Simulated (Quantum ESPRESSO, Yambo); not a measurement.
Related calculations, starting from Si3NiP4 (I-42m).

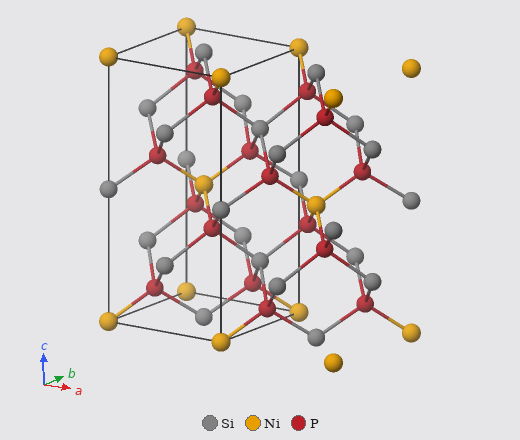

The structure (silicon grey, nickel orange, phosphorus red). Bonds to atoms that aren't drawn are left out. 2×1×1 conventional cells are drawn. Some periodic images of atoms are drawn too.

```xyz
8
Lattice="-2.5799 2.5799 5.1750 2.5799 -2.5799 5.1750 2.5799 2.5799 -5.1750" Properties=species:S:1:pos:R:3 pbc="T T T"
Si    0.0000    0.0000    5.1750
Si    2.5799    0.0000    2.5875
Si    0.0000    2.5799    2.5875
Ni    0.0000    0.0000    0.0000
P    -1.3271    1.3271    3.9475
P     1.3271    1.3271    6.4025
P     1.3271   -1.3271    3.9475
P     1.2528    1.2528    1.2275
```

The cell and positions come from the Crystallography Open Database and are kept as given unless a step says otherwise.

G0W0 on LDA (4×4×4 mesh, Godby-Needs plasmon pole) with the bands raised and the other setting held. Program: Yambo 5.3.0.

```csv
run,1000 / bands,G0W0 gap (eV)
"216 bands, screening to 74.8 eV",4.63,0.477
"149 bands, screening to 74.8 eV",6.711,0.490
"92 bands, screening to 74.8 eV",10.87,0.530
"40 bands, screening to 74.8 eV",25,0.758
```

Question: Fit the values against 1000 / bands by a straight line and predict the withheld run, 58 bands, screening to 74.8 eV (1000 / bands = 17.24). How good is the prediction?

Least squares: the means are x = 11.8 and y = 0.564 eV; Σ(x − x̄)(y − ȳ) = 3.583 and Σ(x − x̄)² = 252.4, so the slope is 0.01419.

G0W0: 0.396 +0.01419 x eV, with an r.m.s. residual of 0.013 eV. It predicts 0.641 eV; the run gave 0.637 eV, a miss of −0.004 eV, 1 % of the range of the series. The miss is well under the scatter of the fit, which is partly luck.

With all rows in place the slope between neighbours lies between +0.006367 and +0.01678, so the series is no line and its intercept is not to be trusted; the two rows nearest to it give 0.448 eV.

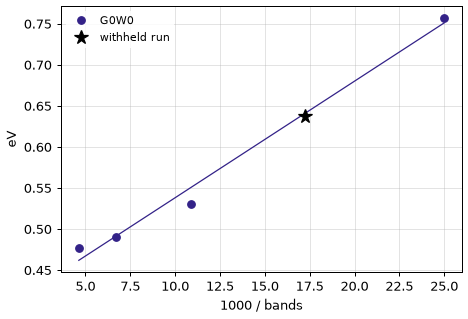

The fit and the withheld run.

Bands and cutoff are coupled, so one setting never gives the basis limit.

Limits: not at the basis limit; no spin polarisation; d states lean on the start.

Wall times in the study that this comes from, which may hold more runs than are used here (LDA, Si3NiP4, 8 atoms, cutoff 90 Ry), on shared hosts:

| program | run | k-mesh | bands | hardware | wall time |
| --- | --- | --- | --- | --- | --- |
| Quantum ESPRESSO's pw.x | SCF | 6×6×6 | – | 8 MPI ranks of Arm Neoverse V2 | 66 s |
| Quantum ESPRESSO's pw.x | states at fixed density | 4×4×4 | 292 | 8 MPI ranks of Arm Neoverse V2 | 2.1 min |

Each time is that of one step. Some steps read the files of earlier runs, which need not all be listed here.

[Paths, hosts, dates, memory and timing lines, banners, echoed tables and standing remarks are left out of the program output.]

[Logs are printed without paths, hosts, clocks, repeated set-up lines and the standing remarks that a program may print on its own settings, such as how far it seeks lower states.]

[Runs of the session that timed out or met a known fault of the program may be left out.]

[Hosts, paths, dates, database ids (printed as entryN), source tags and the programs' standing remarks are cut or masked in the printed files.]

[This study's Quantum ESPRESSO runs used version 7.5.]
